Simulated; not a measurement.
# Run report: CH2F4Ge, molecular dynamics (part 1 of 3)

System: CH2F4Ge, SMILES [F][GeH2][C](F)(F)F.
Method: UKS r2SCAN-d3bjatm/6-31G*.

The geometry comes from this level: PBE0-D4/def2-TZVP. Figures and captions count atoms from 1; the log counts them from 0 in places.

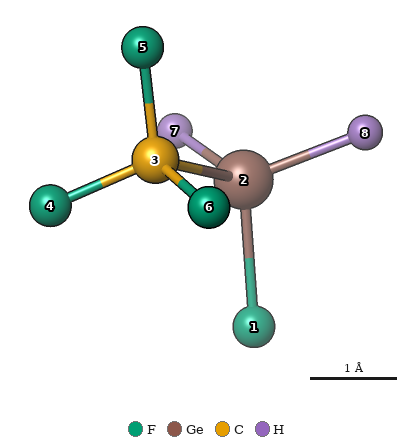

The input geometry (ball-and-stick view, seen at a tilt; atoms are numbered from 1 in the order of the input). Sticks mark near contacts. Bond lengths as drawn: C–F 1.34 to 1.35 Å, C–Ge 2.01 Å, F–Ge 1.73 Å and Ge–H 1.53 Å.

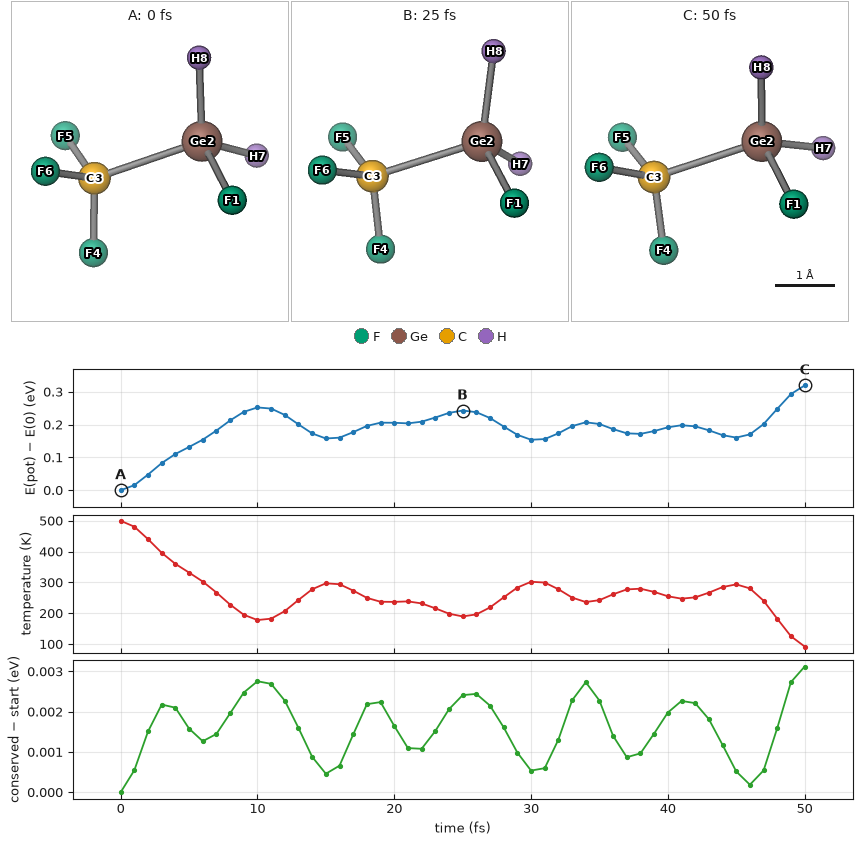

Frames of the molecular dynamics (ball-and-stick, seen at a tilt) above the curves, on which the letters mark them. The trajectory kept here has 51 frames over 50 fs. The temperature starts at 500 K, ranges from 92 to 500 K and averages 245 K over the second half. The potential energy ends 0.319 eV above its first value. The conserved quantity stays within 0.0031 eV. After an unweighted best fit of the last frame on the first, the root-mean-square displacement is 0.13 Å.

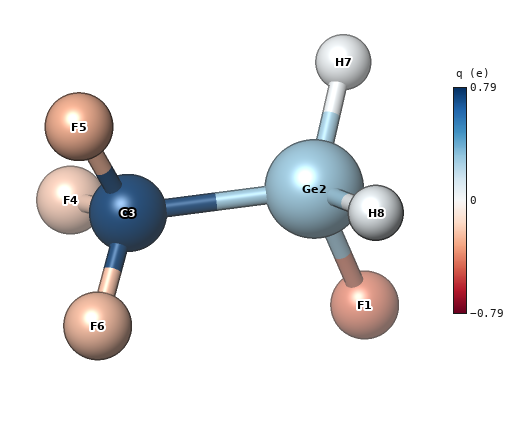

Mulliken charges, as the colour of each atom (ball-and-stick view, seen at a tilt; atoms are numbered from 1 in the order of the input). By element: F −0.41 to −0.23, Ge +0.31, C +0.76 and H +0.05 e.

The input that produced these results follows, with the program's output.

Input
```yaml
crystal:
  periodic: [false, false, false]
  atoms:
    - {symbol: F, position_ang: [-1.251219, -1.751951, 0.323457]}
    - {symbol: Ge, position_ang: [0.279231, -0.961997, 0.133978]}
    - {symbol: C, position_ang: [-0.166258, 0.973354, -0.155734]}
    - {symbol: F, position_ang: [-0.911982, 1.164369, -1.249839]}
    - {symbol: F, position_ang: [0.965693, 1.684652, -0.313528]}
    - {symbol: F, position_ang: [-0.827687, 1.502571, 0.879655]}
    - {symbol: H, position_ang: [0.948946, -1.537555, -1.114532]}
    - {symbol: H, position_ang: [1.055274, -1.130543, 1.440844]}
basis:
  gaussian: {orbitals: "6-31G*"}
magnetization: {spin_polarized: true, initial_magnetization: 0}
hamiltonian: {xc: {name: r2SCAN}, dispersion: d3bjatm}
md: {timestep: 1 fs, n_steps: 50, ensemble: nve, temperature: 500, initial_velocities: maxwell_boltzmann, seed: 750}
```

Run as:
```bash
dft run in.yaml --threads 4 --pin off --events-out ev --progress --plain --max-ram 10444MiB
```

Log
```
Functional definition: r2SCAN
  name "r2SCAN"
  cite "Furness, Kaplan, Ning, Perdew & Sun, J. Phys. Chem. Lett. 11, 8208 (2020) doi:10.1021/acs.jpclett.0c02405"
  cite "Furness, Kaplan, Ning, Perdew & Sun, J. Phys. Chem. Lett. 11, 9248 (2020) doi:10.1021/acs.jpclett.0c03077"
  parent r2scan
  parameter k0 = 0.174
  parameter k1 = 0.065
  parameter a1 = 4.9479
  exchange = r2scan_x(k0 = k0, k1 = k1, a1 = a1)
  correlation = r2scan_c
1122 factors; their error is unknown
mean field evaluation 1: about -68439.8676 eV, gradient 3.2e1 eV
mean field evaluation 2: about -68431.7462 eV, gradient 6.1e1 eV
mean field evaluation 4: about -68442.6006 eV, gradient 2.5e0 eV
mean field evaluation 8: about -68442.6320 eV, gradient 4.7e-2 eV
mean field evaluation 16: about -68442.5729 eV, gradient 3.9e-5 eV
mean field -68442.57286359 eV, -2515.2181606950 hartree, gradient 9.6e-6 eV, S^2 0.000000; 0 other end points of the search recorded, 0 dependent functions left out
the calculation of the forces begins
reference -68442.57287691 eV, -2515.2181611842 hartree; 38, 38 occupied and 76, 76 virtual orbitals, 1122 factors
md step     0: t =     0.00 fs  T =   500.0 K  F+E_penalty+E_count = -68442.60768255 eV  E_kin = 0.387780 eV  conserved = -68442.21990255 eV  (31 SCF iters)
these checks for a lower state are left out or cut short: starts, cluster_reference, orbital_swaps, neighbouring_geometries, increment
1122 factors; their error is unknown
mean field -68442.55745089 eV, -2515.2175942887 hartree, gradient 1.1e-5 eV, S^2 0.000000; 0 other end points of the search recorded, 0 dependent functions left out
the calculation of the forces begins
reference -68442.55746427 eV, -2515.2175947804 hartree; 38, 38 occupied and 76, 76 virtual orbitals, 1122 factors
md step     1: t =     1.00 fs  T =   480.8 K  F+E_penalty+E_count = -68442.59226201 eV  E_kin = 0.372907 eV  conserved = -68442.21935466 eV  (32 SCF iters)
[... from here on the SCF iterations and repeated set-up lines of each step are left out, up to the last step ...]
md step     2: t =     2.00 fs  T =   440.4 K  F+E_penalty+E_count = -68442.55996695 eV  E_kin = 0.341574 eV  conserved = -68442.21839313 eV  (32 SCF iters)
md step     3: t =     3.00 fs  T =   396.1 K  F+E_penalty+E_count = -68442.52495963 eV  E_kin = 0.307235 eV  conserved = -68442.21772444 eV  (32 SCF iters)
md step     4: t =     4.00 fs  T =   360.2 K  F+E_penalty+E_count = -68442.49717607 eV  E_kin = 0.279374 eV  conserved = -68442.21780183 eV  (31 SCF iters)
md step     5: t =     5.00 fs  T =   332.0 K  F+E_penalty+E_count = -68442.47583824 eV  E_kin = 0.257518 eV  conserved = -68442.21832050 eV  (32 SCF iters)
md step     6: t =     6.00 fs  T =   303.0 K  F+E_penalty+E_count = -68442.45360438 eV  E_kin = 0.234969 eV  conserved = -68442.21863496 eV  (32 SCF iters)
md step     7: t =     7.00 fs  T =   267.3 K  F+E_penalty+E_count = -68442.42579153 eV  E_kin = 0.207338 eV  conserved = -68442.21845356 eV  (33 SCF iters)
md step     8: t =     8.00 fs  T =   228.2 K  F+E_penalty+E_count = -68442.39496298 eV  E_kin = 0.177020 eV  conserved = -68442.21794342 eV  (34 SCF iters)
md step     9: t =     9.00 fs  T =   195.2 K  F+E_penalty+E_count = -68442.36879607 eV  E_kin = 0.151370 eV  conserved = -68442.21742650 eV  (33 SCF iters)
md step    10: t =    10.00 fs  T =   178.1 K  F+E_penalty+E_count = -68442.35526888 eV  E_kin = 0.138124 eV  conserved = -68442.21714457 eV  (32 SCF iters)
md step    11: t =    11.00 fs  T =   182.5 K  F+E_penalty+E_count = -68442.35877695 eV  E_kin = 0.141566 eV  conserved = -68442.21721048 eV  (34 SCF iters)
md step    12: t =    12.00 fs  T =   207.1 K  F+E_penalty+E_count = -68442.37823797 eV  E_kin = 0.160610 eV  conserved = -68442.21762830 eV  (34 SCF iters)
md step    13: t =    13.00 fs  T =   243.3 K  F+E_penalty+E_count = -68442.40701505 eV  E_kin = 0.188710 eV  conserved = -68442.21830476 eV  (32 SCF iters)
md step    14: t =    14.00 fs  T =   277.9 K  F+E_penalty+E_count = -68442.43454851 eV  E_kin = 0.215526 eV  conserved = -68442.21902299 eV  (32 SCF iters)
md step    15: t =    15.00 fs  T =   297.2 K  F+E_penalty+E_count = -68442.44996792 eV  E_kin = 0.230526 eV  conserved = -68442.21944235 eV  (32 SCF iters)
md step    16: t =    16.00 fs  T =   294.2 K  F+E_penalty+E_count = -68442.44742047 eV  E_kin = 0.228178 eV  conserved = -68442.21924214 eV  (33 SCF iters)
md step    17: t =    17.00 fs  T =   273.5 K  F+E_penalty+E_count = -68442.43061600 eV  E_kin = 0.212150 eV  conserved = -68442.21846560 eV  (33 SCF iters)
md step    18: t =    18.00 fs  T =   250.0 K  F+E_penalty+E_count = -68442.41162197 eV  E_kin = 0.193907 eV  conserved = -68442.21771544 eV  (32 SCF iters)
md step    19: t =    19.00 fs  T =   237.4 K  F+E_penalty+E_count = -68442.40176318 eV  E_kin = 0.184100 eV  conserved = -68442.21766285 eV  (33 SCF iters)
md step    20: t =    20.00 fs  T =   237.0 K  F+E_penalty+E_count = -68442.40203992 eV  E_kin = 0.183785 eV  conserved = -68442.21825502 eV  (33 SCF iters)
md step    21: t =    21.00 fs  T =   238.6 K  F+E_penalty+E_count = -68442.40384671 eV  E_kin = 0.185042 eV  conserved = -68442.21880469 eV  (33 SCF iters)
md step    22: t =    22.00 fs  T =   232.0 K  F+E_penalty+E_count = -68442.39876779 eV  E_kin = 0.179945 eV  conserved = -68442.21882264 eV  (33 SCF iters)
md step    23: t =    23.00 fs  T =   216.2 K  F+E_penalty+E_count = -68442.38603883 eV  E_kin = 0.167656 eV  conserved = -68442.21838313 eV  (33 SCF iters)
md step    24: t =    24.00 fs  T =   198.7 K  F+E_penalty+E_count = -68442.37194847 eV  E_kin = 0.154108 eV  conserved = -68442.21784087 eV  (33 SCF iters)
md step    25: t =    25.00 fs  T =   189.8 K  F+E_penalty+E_count = -68442.36470094 eV  E_kin = 0.147211 eV  conserved = -68442.21748996 eV  (33 SCF iters)
md step    26: t =    26.00 fs  T =   196.4 K  F+E_penalty+E_count = -68442.36975898 eV  E_kin = 0.152300 eV  conserved = -68442.21745943 eV  (34 SCF iters)
md step    27: t =    27.00 fs  T =   219.0 K  F+E_penalty+E_count = -68442.38758598 eV  E_kin = 0.169835 eV  conserved = -68442.21775148 eV  (33 SCF iters)
md step    28: t =    28.00 fs  T =   251.7 K  F+E_penalty+E_count = -68442.41346846 eV  E_kin = 0.195178 eV  conserved = -68442.21829095 eV  (33 SCF iters)
md step    29: t =    29.00 fs  T =   283.5 K  F+E_penalty+E_count = -68442.43879165 eV  E_kin = 0.219874 eV  conserved = -68442.21891719 eV  (33 SCF iters)
md step    30: t =    30.00 fs  T =   302.2 K  F+E_penalty+E_count = -68442.45376333 eV  E_kin = 0.234399 eV  conserved = -68442.21936429 eV  (33 SCF iters)
md step    31: t =    31.00 fs  T =   299.7 K  F+E_penalty+E_count = -68442.45175525 eV  E_kin = 0.232451 eV  conserved = -68442.21930388 eV  (33 SCF iters)
md step    32: t =    32.00 fs  T =   278.0 K  F+E_penalty+E_count = -68442.43421097 eV  E_kin = 0.215616 eV  conserved = -68442.21859465 eV  (32 SCF iters)
md step    33: t =    33.00 fs  T =   251.0 K  F+E_penalty+E_count = -68442.41225445 eV  E_kin = 0.194634 eV  conserved = -68442.21762032 eV  (33 SCF iters)
md step    34: t =    34.00 fs  T =   236.4 K  F+E_penalty+E_count = -68442.40054467 eV  E_kin = 0.183376 eV  conserved = -68442.21716837 eV  (33 SCF iters)
md step    35: t =    35.00 fs  T =   242.7 K  F+E_penalty+E_count = -68442.40581741 eV  E_kin = 0.188191 eV  conserved = -68442.21762625 eV  (33 SCF iters)
md step    36: t =    36.00 fs  T =   261.6 K  F+E_penalty+E_count = -68442.42141150 eV  E_kin = 0.202909 eV  conserved = -68442.21850248 eV  (33 SCF iters)
md step    37: t =    37.00 fs  T =   277.5 K  F+E_penalty+E_count = -68442.43421970 eV  E_kin = 0.215188 eV  conserved = -68442.21903202 eV  (33 SCF iters)
md step    38: t =    38.00 fs  T =   279.7 K  F+E_penalty+E_count = -68442.43587090 eV  E_kin = 0.216935 eV  conserved = -68442.21893575 eV  (33 SCF iters)
md step    39: t =    39.00 fs  T =   269.3 K  F+E_penalty+E_count = -68442.42733073 eV  E_kin = 0.208887 eV  conserved = -68442.21844334 eV  (34 SCF iters)
md step    40: t =    40.00 fs  T =   255.2 K  F+E_penalty+E_count = -68442.41587558 eV  E_kin = 0.197953 eV  conserved = -68442.21792279 eV  (33 SCF iters)
md step    41: t =    41.00 fs  T =   247.4 K  F+E_penalty+E_count = -68442.40953502 eV  E_kin = 0.191901 eV  conserved = -68442.21763370 eV  (33 SCF iters)
md step    42: t =    42.00 fs  T =   251.7 K  F+E_penalty+E_count = -68442.41287359 eV  E_kin = 0.195184 eV  conserved = -68442.21768938 eV  (33 SCF iters)
md step    43: t =    43.00 fs  T =   266.8 K  F+E_penalty+E_count = -68442.42504507 eV  E_kin = 0.206958 eV  conserved = -68442.21808701 eV  (33 SCF iters)
md step    44: t =    44.00 fs  T =   285.0 K  F+E_penalty+E_count = -68442.43979868 eV  E_kin = 0.221073 eV  conserved = -68442.21872582 eV  (33 SCF iters)
md step    45: t =    45.00 fs  T =   293.8 K  F+E_penalty+E_count = -68442.44721870 eV  E_kin = 0.227834 eV  conserved = -68442.21938465 eV  (33 SCF iters)
md step    46: t =    46.00 fs  T =   280.7 K  F+E_penalty+E_count = -68442.43742562 eV  E_kin = 0.217711 eV  conserved = -68442.21971453 eV  (33 SCF iters)
md step    47: t =    47.00 fs  T =   240.8 K  F+E_penalty+E_count = -68442.40609979 eV  E_kin = 0.186740 eV  conserved = -68442.21936005 eV  (33 SCF iters)
md step    48: t =    48.00 fs  T =   182.2 K  F+E_penalty+E_count = -68442.35959715 eV  E_kin = 0.141290 eV  conserved = -68442.21830746 eV  (33 SCF iters)
md step    49: t =    49.00 fs  T =   125.5 K  F+E_penalty+E_count = -68442.31453105 eV  E_kin = 0.097364 eV  conserved = -68442.21716697 eV  (33 SCF iters)
these checks for a lower state are left out or cut short: starts, cluster_reference, orbital_swaps, neighbouring_geometries, increment
1122 factors; their error is unknown
mean field -68442.25356162 eV, -2515.2064265638 hartree, gradient 1.2e-5 eV, S^2 0.000000; 0 other end points of the search recorded, 0 dependent functions left out
the calculation of the forces begins
reference -68442.25357505 eV, -2515.2064270573 hartree; 38, 38 occupied and 76, 76 virtual orbitals, 1122 factors
1122 factors; their error is unknown
mean field evaluation 416: about -68442.3123 eV, gradient 2.7e-1 eV
mean field -68442.25356162 eV, -2515.2064265638 hartree, gradient 1.3e-5 eV, S^2 0.000000; 1 other end points of the search recorded, 0 dependent functions left out
the calculation of the forces begins
reference -68442.25357505 eV, -2515.2064270573 hartree; 38, 38 occupied and 76, 76 virtual orbitals, 1122 factors
md step    50: t =    50.00 fs  T =    92.3 K  F+E_penalty+E_count = -68442.28834285 eV  E_kin = 0.071561 eV  conserved = -68442.21678145 eV  (33 SCF iters)
Total energy: -68442.28835628 eV, -2515.2077052442 hartree
Atom 0 at    -1.264145    -1.753568     0.218910 Å, force    -0.360717     0.073868    -0.228901 eV/Å
Atom 1 at     0.274649    -0.954137     0.129903 Å, force    -0.670321    -0.183352     0.153070 eV/Å
Atom 2 at    -0.171127     0.976176    -0.115881 Å, force     2.048788    -0.224670     1.241730 eV/Å
Atom 3 at    -0.922489     0.971432    -1.185870 Å, force    -1.303441     0.886987    -1.457557 eV/Å
Atom 4 at     0.941752     1.740505    -0.314136 Å, force     0.331908    -0.312455    -0.830918 eV/Å
Atom 5 at    -0.748467     1.621065     0.902626 Å, force    -1.136162    -0.422436     0.318499 eV/Å
Atom 6 at     1.005131    -1.668834    -0.995851 Å, force     0.252204     0.268398    -0.324008 eV/Å
Atom 7 at     0.786988    -1.218370     1.484231 Å, force     0.837741    -0.086340     1.128085 eV/Å
Dipole moment:     0.393997    -0.083115    -0.046407 e Å
```

Trajectory as extended XYZ (Å, eV, eV/Å), 51 frames, from step=0 to step=50
```
8
Properties=species:S:1:pos:R:3:forces:R:3 step=0 time_fs=0.0 energy=-68442.60768 temperature=500.0
F    -1.2512   -1.7520    0.3235   -0.1189  -0.0725   0.0164
Ge    0.2792   -0.9620    0.1340   -0.1700   0.2842  -0.0382
C    -0.1663    0.9734   -0.1557    0.2021  -0.5815   0.0840
F    -0.9120    1.1644   -1.2498   -0.3216   0.0055  -0.4794
F     0.9657    1.6847   -0.3135    0.4921   0.2263  -0.0555
F    -0.8277    1.5026    0.8797   -0.2836   0.1575   0.4778
H     0.9489   -1.5376   -1.1145    0.0965  -0.0230  -0.0860
H     1.0553   -1.1305    1.4408    0.1033   0.0035   0.0810
8
Properties=species:S:1:pos:R:3:forces:R:3 step=1 time_fs=1.0 energy=-68442.59226 temperature=480.8
F    -1.2526   -1.7549    0.3201   -0.0917   0.0064   0.0252
Ge    0.2795   -0.9607    0.1352   -0.5159   0.1595  -0.4098
C    -0.1557    0.9748   -0.1474   -0.3129  -0.5919  -0.2545
F    -0.9119    1.1613   -1.2500   -0.1125  -0.1080  -0.2005
F     0.9637    1.6860   -0.3182    0.6996   0.3727  -0.0036
F    -0.8296    1.5039    0.8798   -0.1902   0.1682   0.5033
H     0.9194   -1.5405   -1.1226    0.1621  -0.0026  -0.1412
H     1.0416   -1.1739    1.4137    0.3614  -0.0042   0.4812
8
Properties=species:S:1:pos:R:3:forces:R:3 step=2 time_fs=2.0 energy=-68442.55997 temperature=440.4
F    -1.2541   -1.7578    0.3168   -0.0637   0.0849   0.0354
Ge    0.2796   -0.9594    0.1363   -0.7929   0.0260  -0.7279
C    -0.1453    0.9757   -0.1392   -0.8054  -0.5732  -0.5467
F    -0.9119    1.1582   -1.2504    0.0816  -0.2170   0.0568
F     0.9621    1.6875   -0.3229    0.8888   0.5039   0.0456
F    -0.8316    1.5054    0.8803   -0.0864   0.1650   0.5080
H     0.8914   -1.5435   -1.1319    0.2094   0.0317  -0.1647
H     1.0314   -1.2174    1.3912    0.5685  -0.0213   0.7935
```

Timing: the run behind this (8 atoms in its input) took 3.7 min on 4 threads of Arm Neoverse V1. The host was shared with other jobs. The program was a development build.
